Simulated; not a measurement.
# Phonon dispersion of TlBiS₂

TlBiS₂ (space group R3̄m, No. 166), a = 4.104 Å and c = 21.872 Å. The plot shows phonons computed with PBEsol from force constants that density-functional perturbation theory gave on 2 × 2 × 2 wavevectors (a plane-wave cutoff of 420 eV and 10 × 10 × 10 k-points).

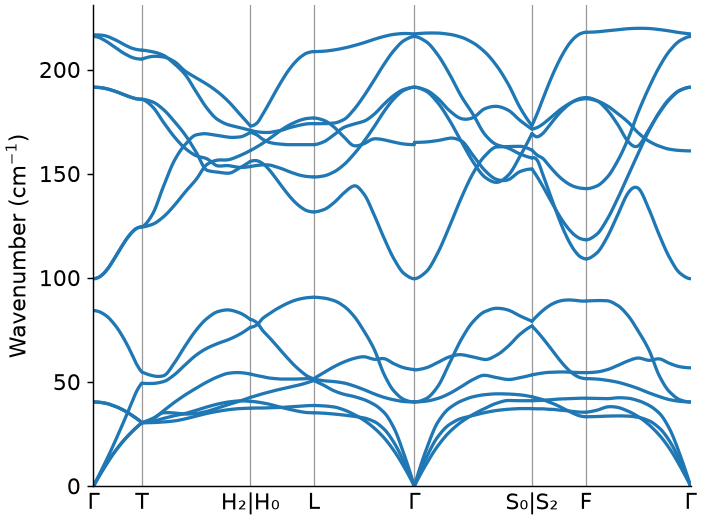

With four atoms in the primitive cell there are 12 branches, three of them acoustic. On the lines shown the spectrum ends at 220 cm⁻¹, between F and Γ, about 50 % of the way from F.

Cost of the run (DFPT phonons, PBEsol, TlBiS2, 4 atoms, k-mesh 10×10×10, cutoff 420 eV, q-mesh 2×2×2): 14 min of wall time on 4 threads of Intel Xeon 6975P-C (Granite Rapids), shared host.
